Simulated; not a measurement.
# GaH2O (doublet): geometry optimisation

Aim: relax a generated start of GaH2O (doublet) and see which bonds hold.

Program: an electronic-structure code, Gaussian basis. Level of theory: UKS PBE0/def2-TZVP. These are calculated values, not measurements.

**1. The starting structure**

4 atoms, charge 0, spin multiplicity 2.

Atoms are counted from 1 here; the program's logs count them from 0.

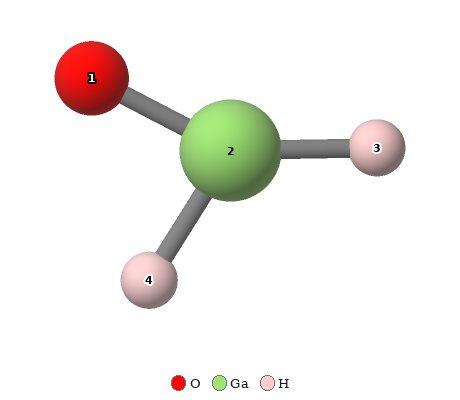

The starting geometry (oxygen red, gallium green, hydrogen pink); atoms are numbered from 1 in the order of the file.

The start was built by rule and, where that kept it together, relaxed with GFN2-xTB. Sticks and bond lists go by distance. No spin-orbit coupling is included. 

**2. Relaxation**

The input, in.yaml:

```yaml
crystal:
  periodic: [false, false, false]
  atoms:
    - {symbol: O, position_ang: [-1.270599, -0.487915, -0.002116]}
    - {symbol: Ga, position_ang: [0.262863, 0.113962, 0.000418]}
    - {symbol: H, position_ang: [1.252516, 1.295518, 0.000843]}
    - {symbol: H, position_ang: [0.732944, -1.433842, 0.003838]}
basis:
  gaussian: {orbitals: def2-TZVP}
magnetization: {spin_polarized: true, initial_magnetization: 1}
hamiltonian: {xc: pbe0}
relax: {f_tol: 0.004, max_steps: 80}
```

Launch:

```bash
$ dft run in.yaml --threads 1 --pin off --events-out ev --progress --plain --max-ram 2176MiB
```

The log of the run, cut to the lines that bear on the results:

```text
Functional definition: PBE0
  name "PBE0"
  cite "Adamo & Barone, J. Chem. Phys. 110, 6158 (1999) doi:10.1063/1.478522"
  cite "Perdew, Burke & Ernzerhof, Phys. Rev. Lett. 77, 3865 (1996) doi:10.1103/PhysRevLett.77.3865"
  parent pbe
[...]
652 factors; their error is unknown
[...]
mean field -54446.76086239 eV, -2000.8815563526 hartree, gradient 3.2e-5 eV, S^2 0.759327; 1 other end points of the search recorded, 0 dependent functions left out
[...]
reference -54446.76088768 eV, -2000.8815572821 hartree; 21, 20 occupied and 70, 71 virtual orbitals, 652 factors
relax step   1: F+E_penalty+E_count = -54446.76086239 eV  Δ(F+E_penalty+E_count) = +0.000e0 eV  max|allowed force component| = 3.532e0 eV/Å  Δτ_max = 0.0000 Å  (44 SCF iters, accepted)
[...]
relax step   6: F+E_penalty+E_count = -54447.32659997 eV  Δ(F+E_penalty+E_count) = +6.754e-6 eV  max|allowed force component| = 8.231e-3 eV/Å  Δτ_max = 0.0048 Å  (49 SCF iters, rejected (line search))
[...]
relax step   7: F+E_penalty+E_count = -54447.32662880 eV  Δ(F+E_penalty+E_count) = -2.207e-5 eV  max|allowed force component| = 3.702e-4 eV/Å  Δτ_max = 0.0022 Å  (43 SCF iters, accepted)
652 factors; their error is unknown
[...]
mean field -54447.32662880 eV, -2000.9023478849 hartree, gradient 1.3e-5 eV, S^2 0.755410; 5 other end points of the search recorded, 0 dependent functions left out
[...]
reference -54447.32665413 eV, -2000.9023488157 hartree; 21, 20 occupied and 70, 71 virtual orbitals, 652 factors
Total energy: -54447.32665413 eV, -2000.9023488157 hartree
Atom 0 at    -1.429230    -0.130900    -0.003006 Å, force     0.000112    -0.000080    -0.000011 eV/Å
Atom 1 at     0.365298    -0.127865     0.001010 Å, force     0.000211     0.000044     0.000041 eV/Å
Atom 2 at     1.018438     1.284359     0.000330 Å, force    -0.000101     0.000370    -0.000016 eV/Å
Atom 3 at     1.023218    -1.537871     0.004648 Å, force    -0.000222    -0.000334    -0.000015 eV/Å
Dipole moment:     0.423123     0.000715     0.000942 e Å
```

Run time: 35 s. Hardware: 1 thread of Arm Neoverse V2, shared host; peak memory 0.25 GiB.

Relaxation path:

```csv
step,energy from step 1 (eV),largest force component (eV/Å)
1,0.0000,3.5318
2,-0.2637,2.0915
3,-0.5213,0.6738
4,-0.5599,0.5092
5,-0.5657,0.0149
6,-0.5657,0.0082
7,-0.5658,0.0004
```

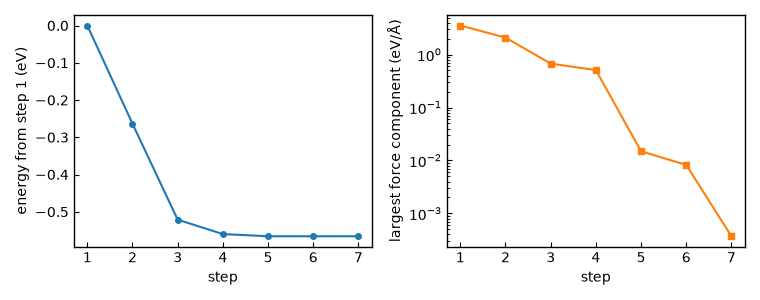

Energy and force, step by step.

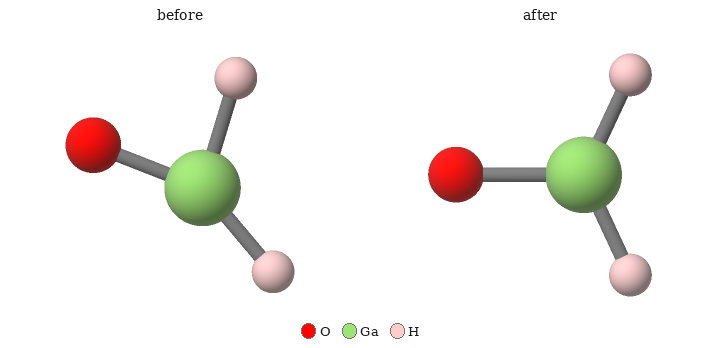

The geometry before (left) and after (right).

Bond lengths before and after, largest changes first:

| bond | before (Å) | after (Å) | change (Å) |
| --- | --- | --- | --- |
| O1–Ga2 | 1.647 | 1.795 | +0.147 |
| Ga2–H4 | 1.618 | 1.556 | -0.062 |
| Ga2–H3 | 1.541 | 1.556 | +0.015 |

Mulliken charges at the end point, from the report:

| atom | value (e) |
| --- | --- |
| O1 | -0.31 |
| Ga2 | 0.43 |
| H3 | -0.06 |
| H4 | -0.06 |

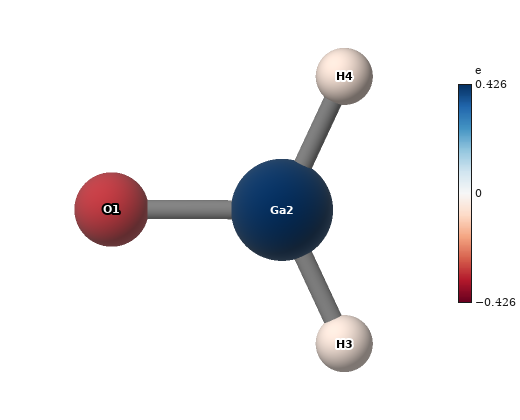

Mulliken charges at the end point, from the report, as colours on the atoms.

At the end: Bond lengths: O1–Ga2 1.795 Å, Ga2–H3 1.556 Å, Ga2–H4 1.556 Å. Angles: O1–Ga2–H3 114.9°, O1–Ga2–H4 114.9°, H3–Ga2–H4 130.2°.

**3. Results**

| quantity | value |
| --- | --- |
| steps | 7 |
| energy gained | 0.566 eV |
| shift from the start (rms) | 0.305 Å |
| total energy | -54447.3267 eV |
| dipole moment | 2.03 D |
| ⟨S²⟩ | 0.755 |

The bonds of the start are those of the end. O1–Ga2 went from 1.647 to 1.795 Å. No vibrations were run, so this is a stationary point, not a proven minimum, and this spin need not be the ground state's.
